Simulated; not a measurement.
Run report: Hf$_{16}$O$_{31}$, single-point calculation (part 1 of 2)

System: Hf$_{16}$O$_{31}$ (defect cell, 47 atoms in the cell).
Method: DFT PBE, scalar-relativistic, plane waves, PAW, spin-polarised.

The structure derives from a Materials Project entry.

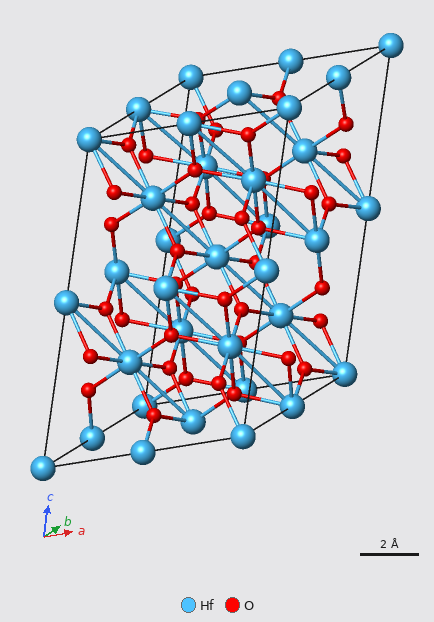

The input geometry (ball-and-stick view of the cell of the calculation, seen slightly off an axis). An atom can appear more than once, as a periodic image.

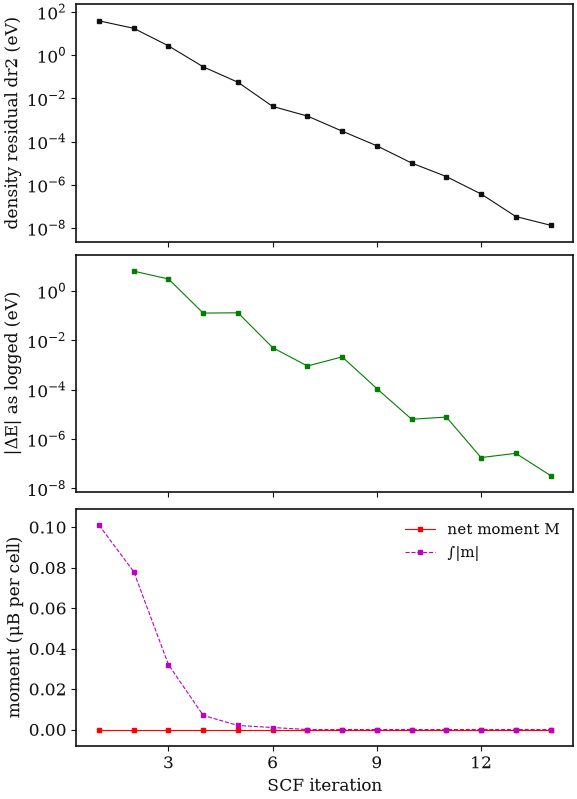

Convergence of the self-consistent field: density residual dr2, size of the energy change and magnetic moment against the SCF iteration. The residual falls at every step. The net moment stays at 0.0 μB per cell, and ∫|m| falls to zero.

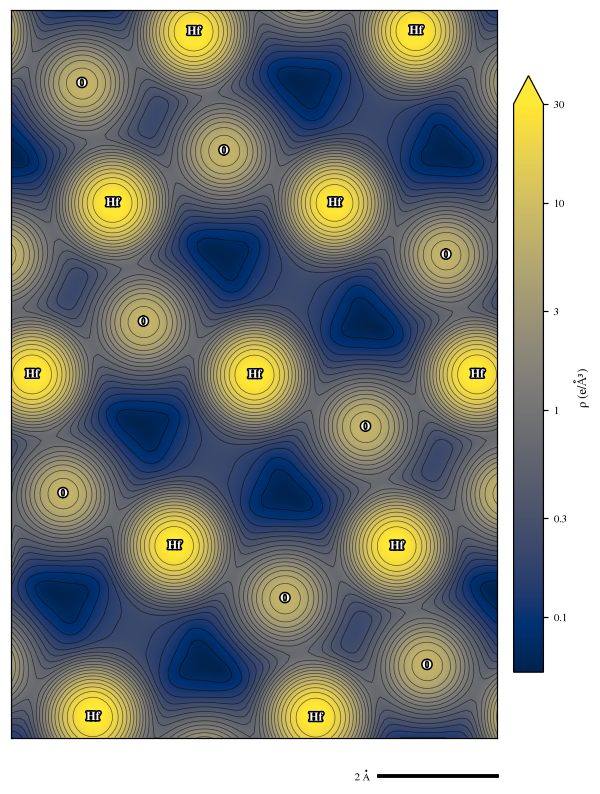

Valence electron density on the (101) plane of the calculation cell. The section cuts through Hf and O sites. Hf–O (2.08 Å): the density is about 0.78 e/Å³ at the midpoint. Hf–Hf (3.21 Å): the density is about 0.22 e/Å³ at the midpoint. Hf–O (2.08 Å): ρ is about 0.78 e/Å³ halfway. Hf–Hf (3.22 Å): the density is about 0.21 e/Å³ at the midpoint. Away from the nuclei the density in this plane falls to 0.05 e/Å³ at its lowest. In a PAW calculation such maps are meaningful between the atoms, not at the nuclei.

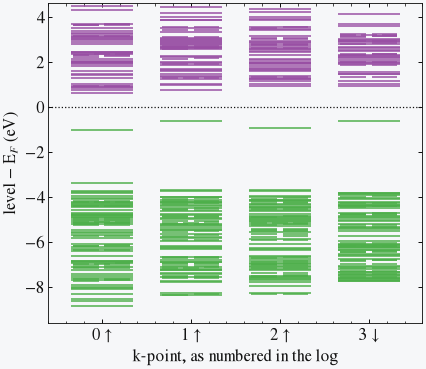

Kohn–Sham levels near the Fermi level (dotted) at the few k-points that the log prints; levels within 0.02 eV of each other stand side by side. Among these points the highest filled and lowest empty levels are 1.24 eV apart, which is the gap on the mesh.

The input that produced these results follows, with the program's output.

Input:
```yaml
crystal:
  lattice:
    - [-4.813533, -4.813533, 3.205415]
    - [-4.813533, 4.813533, 3.205415]
    - [-9.627066, 0.0, -6.410831]
  atoms:
    - { symbol: Hf, position: [0.0019378739, -0.0033229367, -0.0002532223] }
    - { symbol: Hf, position: [0.2509252062, 0.2477212653, 0.7498034072] }
    - { symbol: Hf, position: [0.4994150909, 0.4949125324, -0.0010923538], spin: 0.2 }
    - { symbol: Hf, position: [0.5003230406, 0.4986375735, 0.4996716812] }
    - { symbol: Hf, position: [0.7514358175, 0.7476337752, 0.2496021787] }
    - { symbol: Hf, position: [0.7533058102, 0.7514496088, 0.7491907507], spin: 0.2 }
    - { symbol: Hf, position: [-8.87888e-05, 0.0032743492, 0.5027075119] }
    - { symbol: Hf, position: [0.2484666696, 0.2510562731, 0.2502992958] }
    - { symbol: Hf, position: [0.7465510014, 0.2606778921, 0.7543633937], spin: 0.2 }
    - { symbol: Hf, position: [-0.0010699672, 0.5021900626, 0.5013328524] }
    - { symbol: Hf, position: [0.2583593669, 0.745034212, 0.7509633073] }
    - { symbol: Hf, position: [0.2504078092, 0.7499563939, 0.2507584004] }
    - { symbol: Hf, position: [0.5011398113, -0.0024688807, -5.2215e-06] }
    - { symbol: Hf, position: [0.5000082258, -0.0008972766, 0.4988442916] }
    - { symbol: Hf, position: [0.7521582556, 0.2469211636, 0.2504850796] }
    - { symbol: Hf, position: [-0.0057948588, 0.4982386338, -0.0027258136] }
    - { symbol: O, position: [0.925284609, 0.7312014353, 0.5754174202] }
    - { symbol: O, position: [0.1771308875, 0.975901247, 0.8261823968] }
    - { symbol: O, position: [0.172706994, 0.9787959371, 0.3270264855] }
    - { symbol: O, position: [0.422395065, 0.2246178888, 0.0771181094] }
    - { symbol: O, position: [0.4232665176, 0.2273794001, 0.5759859329] }
    - { symbol: O, position: [0.6752390546, 0.4762248389, 0.3266303579] }
    - { symbol: O, position: [0.9217251692, 0.7271273127, 0.0744990907] }
    - { symbol: O, position: [0.7712718322, 0.0799277609, 0.9243269297] }
    - { symbol: O, position: [0.0186245873, 0.329962913, 0.6770278656] }
    - { symbol: O, position: [0.2700642017, 0.5718067989, 0.926187646] }
    - { symbol: O, position: [0.2714089736, 0.5759075598, 0.424595909] }
    - { symbol: O, position: [0.5223704991, 0.8254133027, 0.1736338964] }
    - { symbol: O, position: [0.5262698878, 0.8260653069, 0.6726440743] }
    - { symbol: O, position: [0.7717964173, 0.0759695298, 0.424692339] }
    - { symbol: O, position: [0.021286993, 0.3279207471, 0.1725784332] }
    - { symbol: O, position: [0.4791753481, 0.1773033565, 0.8271662255] }
    - { symbol: O, position: [0.7260744575, 0.4277875985, 0.5795889715] }
    - { symbol: O, position: [0.9816862683, 0.6750703324, 0.8233725168] }
    - { symbol: O, position: [0.9790319204, 0.6724066643, 0.3263387488] }
    - { symbol: O, position: [0.2302929683, 0.9207468387, 0.0755762819] }
    - { symbol: O, position: [0.2295584722, 0.9218512205, 0.5779111131] }
    - { symbol: O, position: [0.4792050173, 0.1727860077, 0.3255476404] }
    - { symbol: O, position: [0.725438768, 0.4197731211, 0.0766220889] }
    - { symbol: O, position: [0.8249405337, 0.025944517, 0.675394891] }
    - { symbol: O, position: [0.0764260398, 0.2734527242, 0.424951763] }
    - { symbol: O, position: [0.3265512704, 0.5196149316, 0.6735802257] }
    - { symbol: O, position: [0.3282535546, 0.5205721833, 0.1739153572] }
    - { symbol: O, position: [0.5781862508, 0.7655760547, 0.9227946736], spin: 0.2 }
    - { symbol: O, position: [0.5765792463, 0.7703774254, 0.423084082] }
    - { symbol: O, position: [0.8293380903, 0.0187456071, 0.1739957897] }
    - { symbol: O, position: [0.0782107995, 0.2682773979, 0.9242210287] }
magnetization:
  spin_polarized: true
basis:
  ecutwfc: 420
  fft_grid_basis: typed
kpoints:
  mp_grid: { grid: [2, 2, 1] }
hamiltonian:
  xc: pbe
  pseudopotentials: { kind: paw }
scf:
  occupations: { method: gaussian, width: 0.05 }
output:
  forces: true
  stress: false
  eigenvalues: true
  bader: true
  write_density: true
  volumetric_format: npy
  populations: true
```

Launched with:
```bash
dft run input.yaml --threads 4 --pin off --max-ram 10240MiB --backend cpu --events-out ev --progress --plain --runs-dir out
```

Log:
```
Engine: dft, x86_64-unknown-linux-gnu
Pseudopotentials: kind: paw
Pseudopotential: Hf, paw, valence charge 26, recommended cutoff 420 eV (normal), Hf.paw
Pseudopotential: O, paw, valence charge 6, recommended cutoff 420 eV (normal), O.paw
Functional definition: PBE
  parameter kappa = 0.804
  parameter beta = 0.06672455060314922
  exchange = pbe_x(kappa = kappa, mu = beta*pi^2/3)
  correlation = pbe_c(beta = beta)
Crystal: 47 atoms, lattice volume = 594.158 Å³
Basis set: ecut = 420 eV, 11539 PW (Γ), exchange–correlation on 108×108×160 points (8 copies of the dense FFT grid, shifted against one another)
Bands: 362, of which v1, the nominal top of the filled ones, is band 301 counted from 1 (300 counted from 0)
Symmetry: 1 space group operations
Space group: P1 (ITA 1), of the structure as read, at distance tolerance 8.4e-5 Å
Magnetic group: BNS 1.1 (UNI 1), of the structure as read, at distance tolerance 8.4e-5 Å
k-points: 4
Non-local potential: Hf, projectors of the file, l = 0: 3, l = 1: 2, l = 2: 2, l = 3: 3
Non-local potential: O, projectors of the file, l = 0: 2, l = 1: 2, l = 2: 1
PAW form: soft (Blöchl's): semilocal exchange-correlation on the pseudo side does not see the compensation charge
PAW one-centre angular grid: Hf, 590 points (default); XC on 64 Gauss nodes
PAW one-centre angular grid: O, 110 points (default); XC on 64 Gauss nodes
Initial density: superposition of atomic densities (chi_scale 0.1, normalization cell, long waves kept (reshape's long-wave potential 0.41 eV rms))
Starting moments: Σ|m| = 0.8 μB on 4 of 47 sites
Initial wavefunctions: pseudopotential atomic-orbital guess
Functional: x = pbe(κ = 0.804, μ = 0.2195149727645171), c = pbe(β = 0.06672455060314922)
SCF iter   1: F=—  HF=-269222.784455 eV  |F-HF|=—  |Δ(HF+E_count)|=         —  Δρ=4.02e-2 (↑4.02e-2 ↓4.01e-2)  dr2=3.86e1  dr2_m=4.37e-2  M=0.000 μB ∫|m|=0.101 μB  β_m=0.30  ethr=3.10e-3  ⟨swp⟩=5.0  Hψ=8489  notcnv=0  defer=91
Mixer restart at iter 1: flushing history
preconditioner: auto → Resta (q_TF=auto, 2.734 Å⁻¹)  ε∞=4.8  [insulator: Δε(μ)=1.582 eV  Ē_g=18.659 eV  σ=0.050 eV  W_gap=1.00  n_scr=206 (ndim 8)  ℏωp=36.4 eV  f_vac=0.004  D(μ)=0.00/eV (n_scr^D=0)  ε∞_Penn≈4.8]
spin=Collinear: Resta preconditioning applied to the charge; magnetization (m = ρ↑ − ρ↓) channel mixes plain (no charge-response kernel on spin).
SCF iter   2: F=—  HF=-269216.414122 eV  |F-HF|=—  |Δ(HF+E_count)|=    6.37e0  Δρ=2.65e-2 (↑2.62e-2 ↓2.65e-2)  dr2=1.74e1  dr2_m=2.25e-2  M=0.000 μB ∫|m|=0.078 μB  β_m=0.53  ethr=3.10e-3  ⟨swp⟩=3.0  Hψ=5668  notcnv=0  defer=436
SCF iter   3: F=—  HF=-269213.351105 eV  |F-HF|=—  |Δ(HF+E_count)|=    3.06e0  Δρ=1.02e-2 (↑1.00e-2 ↓1.02e-2)  dr2=2.68e0  dr2_m=1.49e-3  M=0.000 μB ∫|m|=0.032 μB  β_m=0.55  ethr=2.89e-3  ⟨swp⟩=2.1  Hψ=3853  notcnv=0  defer=431
SCF iter   4: F=—  HF=-269213.224136 eV  |F-HF|=—  |Δ(HF+E_count)|=   1.27e-1  Δρ=3.88e-3 (↑3.87e-3 ↓3.88e-3)  dr2=2.88e-1  dr2_m=5.04e-5  M=0.000 μB ∫|m|=0.007 μB  β_m=0.75  ethr=4.45e-4  ⟨swp⟩=3.0  Hψ=5855  notcnv=0  defer=420
SCF iter   5: F=—  HF=-269213.355117 eV  |F-HF|=—  |Δ(HF+E_count)|=   1.31e-1  Δρ=1.37e-3 (↑1.37e-3 ↓1.37e-3)  dr2=5.57e-2  dr2_m=1.61e-6  M=0.000 μB ∫|m|=0.002 μB  β_m=0.77  ethr=4.78e-5  ⟨swp⟩=2.0  Hψ=4842  notcnv=0  defer=420
SCF iter   6: F=—  HF=-269213.360176 eV  |F-HF|=—  |Δ(HF+E_count)|=   5.06e-3  Δρ=4.77e-4 (↑4.74e-4 ↓4.77e-4)  dr2=4.23e-3  dr2_m=4.89e-7  M=0.000 μB ∫|m|=0.001 μB  β_m=0.70  ethr=9.26e-6  ⟨swp⟩=2.0  Hψ=5310  notcnv=0  defer=420
SCF iter   7: F=—  HF=-269213.361089 eV  |F-HF|=—  |Δ(HF+E_count)|=   9.14e-4  Δρ=2.58e-4 (↑2.55e-4 ↓2.58e-4)  dr2=1.52e-3  dr2_m=1.35e-7  M=0.000 μB ∫|m|=0.000 μB  β_m=0.85  ethr=7.02e-7  ⟨swp⟩=2.0  Hψ=5304  notcnv=0  defer=420
SCF iter   8: F=—  HF=-269213.363228 eV  |F-HF|=—  |Δ(HF+E_count)|=   2.14e-3  Δρ=1.22e-4 (↑1.21e-4 ↓1.22e-4)  dr2=3.05e-4  dr2_m=5.57e-8  M=0.000 μB ∫|m|=0.000 μB  β_m=0.81  ethr=2.53e-7  ⟨swp⟩=2.0  Hψ=5304  notcnv=0  defer=420
SCF iter   9: F=—  HF=-269213.363338 eV  |F-HF|=—  |Δ(HF+E_count)|=   1.11e-4  Δρ=5.55e-5 (↑5.53e-5 ↓5.55e-5)  dr2=6.38e-5  dr2_m=8.63e-9  M=0.000 μB ∫|m|=0.000 μB  β_m=0.72  ethr=5.06e-8  ⟨swp⟩=2.0  Hψ=5296  notcnv=0  defer=420
SCF iter  10: F=—  HF=-269213.363345 eV  |F-HF|=—  |Δ(HF+E_count)|=   6.39e-6  Δρ=2.18e-5 (↑2.18e-5 ↓2.18e-5)  dr2=1.02e-5  dr2_m=1.05e-9  M=0.000 μB ∫|m|=0.000 μB  β_m=0.81  ethr=1.06e-8  ⟨swp⟩=2.0  Hψ=5224  notcnv=0  defer=420
SCF iter  11: F=—  HF=-269213.363353 eV  |F-HF|=—  |Δ(HF+E_count)|=   7.78e-6  Δρ=1.04e-5 (↑1.04e-5 ↓1.04e-5)  dr2=2.41e-6  dr2_m=7.04e-11  M=0.000 μB ∫|m|=0.000 μB  β_m=0.76  ethr=1.69e-9  ⟨swp⟩=2.0  Hψ=5272  notcnv=0  defer=420
SCF iter  12: F=—  HF=-269213.363353 eV  |F-HF|=—  |Δ(HF+E_count)|=   1.78e-7  Δρ=4.49e-6 (↑4.43e-6 ↓4.49e-6)  dr2=3.77e-7  dr2_m=4.52e-11  M=0.000 μB ∫|m|=0.000 μB  β_m=0.77  ethr=4.00e-10  ⟨swp⟩=2.0  Hψ=5288  notcnv=0  defer=420
SCF iter  13: F=—  HF=-269213.363353 eV  |F-HF|=—  |Δ(HF+E_count)|=   2.65e-7  Δρ=1.23e-6 (↑1.23e-6 ↓1.23e-6)  dr2=3.42e-8  dr2_m=1.63e-12  M=0.000 μB ∫|m|=0.000 μB  β_m=0.88  ethr=6.26e-11  ⟨swp⟩=2.0  Hψ=4774  notcnv=0  defer=420
SCF iter  14: F=-269213.363353 eV  HF=-269213.363353 eV  |F-HF|=1.48e-8  |Δ(HF+E_count)|=   3.33e-8  Δρ=8.28e-7 (↑8.28e-7 ↓8.27e-7)  dr2=1.35e-8  dr2_m=4.96e-14  M=0.000 μB ∫|m|=0.000 μB  ethr=5.68e-12  ⟨swp⟩=9.5  Hψ=12629  notcnv=0
SCF 1 converged in 14 iterations: F = -269213.363353 eV  dr2 = 1.35e-8
  greatest PAW one-centre occupation: 0.999 electrons in one spin orbital (limit 2), on the Hf atom at site 9 (counted from 0), in its partial waves of l = 0
WARN: the starting moments were not kept: the SCF closed with an absolute magnetisation of 5.0e-7 μB, where they sum to 0.8 μB in size (4 sites). That is at most 0.1 of that sum. Measured as dr2_m measures the in/out step, that magnetisation stands 1.1e-14 eV from none, at or under the dr2_threshold of 1.0e-7 eV: it is no larger than a step whose dr2_m would equal this threshold. The system may hold no moment; this SCF shows only that its start led to no more than that. To try another start: raise the starting moments (crystal.atoms[].spin, magnetization.per_species, magnetization.initial_magnetization, or on a non-collinear deck that types none of these the spinor_matrix: blocks that start its atoms; where the total moment is fixed, keep their sum and leave initial_magnetization as it is; typed ones take the place of any that the run laid by itself, positive ones on a crystal's lanthanoids without a Hubbard term where scf.initial_density.shell_occupations: [] is typed) or, if the notice of its spin-set hold's release reads "site moments contracting" or "site moments show no strong build", lengthen the hold (scf.mixing.spin_hold: { on: { confirm: 4 } }). Each may lead to a state that holds a moment. A second SCF, from the converged charge density, with the starting moments and any scf.initial_density.shell_occupations laid on it anew, would have followed, and was not run: the deck does not ask for one (magnetization.retry_lost_moments is false, the default). To let it run, set magnetization.retry_lost_moments: true and run the deck again, where that key's refused combinations let it; where memory then withholds it, that run's warning says so.
SCF converged after 14 iterations
Magnetization: 0.0000 μB (301.0000 up, 301.0000 down)
Absolute magnetization: 0.0000 μB (∫|ρ↑−ρ↓|, with the PAW one-centre terms)
Spin contamination: 0.0000 ħ² per cell (⟨S²⟩ above its minimum at these occupations)
Per-site moments (μB) at R_I (Å): [(3.955341503633114e-10, 0.8541624087512677), (-1.2927905820069993e-11, 0.8565653256909769), (1.2217862636357144e-8, 0.8483581028216227), (-8.07318651422484e-10, 0.8536393876051983), (-2.0952993439628737e-10, 0.8545893187610167), (-7.798745095871084e-9, 0.8496420962445056), (-5.724320066337575e-10, 0.8560999378381916), (9.156108225588165e-10, 0.8562023597850509), (6.460092677788742e-9, 0.8542234815584956), (4.0647404080026586e-10, 0.8511588567785463), (-3.4010694894244585e-10, 0.8506782261192344), (2.62978001248802e-10, 0.8567651022167058), (-2.3186752473657807e-9, 0.8542811818828389), (1.4267578019451197e-10, 0.8550101676024493), (-6.942631178255482e-11, 0.8555165305243583), (-1.8262341070352236e-10, 0.8514314467018569), (-6.433769157304699e-9, 0.8511588567785463), (1.0985685114937573e-9, 0.8575983250848483), (1.1738147095112072e-9, 0.8567651022167058), (-7.558794547339974e-9, 0.8542811818828389), (5.154780567942788e-10, 0.8565653256909769), (8.570807090450779e-10, 0.8577148800833708), (6.566611115608848e-10, 0.8574599519005381), (-4.7082309666551525e-9, 0.8542904839138984), (-8.556224181514895e-9, 0.8542234815584956), (-6.8892632045678345e-9, 0.8483581028216227), (1.284178320589343e-9, 0.8536393876051983), (3.165734925925214e-11, 0.8563421852494196), (-6.1055492622799566e-9, 0.8524890326597397), (2.917488162017396e-10, 0.8561388108339912), (1.18085355373366e-9, 0.8562023597850509), (-4.7228532212252195e-9, 0.8544744948108356), (-7.746790692011216e-9, 0.8552727710195389), (-6.1382539901056915e-9, 0.8496420962445056), (1.017752619480934e-9, 0.8545893187610167), (1.0905929661146635e-10, 0.8541624087512677), (1.0631310372051582e-9, 0.8562156580038226), (6.507396704901352e-10, 0.8562854690313354), (-6.629861073519411e-9, 0.8529598496826454), (-1.2060034193063658e-8, 0.8567334999957094), (1.2459915768096183e-9, 0.8560999378381916), (4.296968978160556e-10, 0.8506782261192344), (-2.1773853685636397e-9, 0.8572674293914558), (3.0828746361183765e-8, 0.8540727595810612), (7.417037994882838e-10, 0.8550101676024493), (1.843800052917272e-10, 0.8555165305243583), (-5.145432610409593e-11, 0.8514314467018569)]
Free energy (F): -269213.363353 eV
Harris-Foulkes:  -269213.363353 eV  (|F-HF|=1.48e-8)
Internal energy: -269213.363353 eV  (E = F + TS)
E sigma→0 (E₀):  -269213.363353 eV
Fermi energy:    15.876715 eV
--- Per-component energies (eV) ---
  E_band       = -931.649598
  E_kinetic    = 12184.336701
  E_local      = -103738.617605  (includes V_loc(G=0)·N_el)
  E_nonlocal   = -18392.608409
  E_hartree    = 47262.918389
  E_xc         = -7088.579996
  E_vxc        = -7177.859605  (∫ρ·V_xc dr)
  E_paw        = -115748.649322  (= ΣΔE_a)
  E_vpaw       = 21667.188558  (= ΣTr[D̂ρ^β])
  E_aug_tail   = 0.077772  (compensation charges beyond the density's cutoff)
  E_ewald      = -83692.240884
  E_smearing   = -0.000000  (= −TS)
  E_closure    = 0.000000  (closes the sum)
  Σ components = -269213.363353   (vs F -269213.363353, Δ=0.00e0)
```

Time and hardware: the run behind this (47 atoms in its input) took 1.8 min (wall time) on 4 threads of Intel Xeon 6975P-C (Granite Rapids), with a peak memory of 4.1 GiB. The host was shared with other jobs. The program was a development build.
